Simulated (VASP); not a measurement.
# Infrared lines of SnSe₂

SnSe₂ in the trigonal space group P3̄m1; a = 3.877 Å and c = 6.963 Å. The modes were computed with PBE in VASP (6 × 6 × 4 k-points), at the computed lattice constants. Each line is drawn with a width of 10 cm⁻¹, chosen for the plot; the lines are those of transverse modes, and the longitudinal ones of polar modes lie higher.

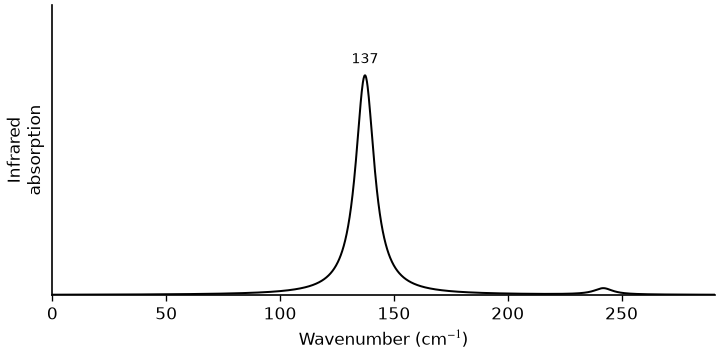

Of the 9 modes at the zone centre three are acoustic. The other 6 lie at four frequencies. The strongest infrared line is the one at 137.3 cm⁻¹.

| frequency (cm⁻¹) | modes | infrared (strongest = 100) |
| --- | --- | --- |
| 105.0 | 2 | 0 |
| 137.3 | 2 | 100 |
| 176.0 | 1 | 0 |
| 242.0 | 1 | 2.9 |

Its layers are held together partly by dispersion forces, which PBE leaves out, so spacings and soft modes between them are uncertain.

Run time: 3.6 min on 2 MPI ranks of Intel Xeon 6975P-C (Granite Rapids), shared host (VASP, DFPT phonons and dielectric response, PBE, SnSe2, 3 atoms, k-mesh 6×6×4, cutoff 450 eV).
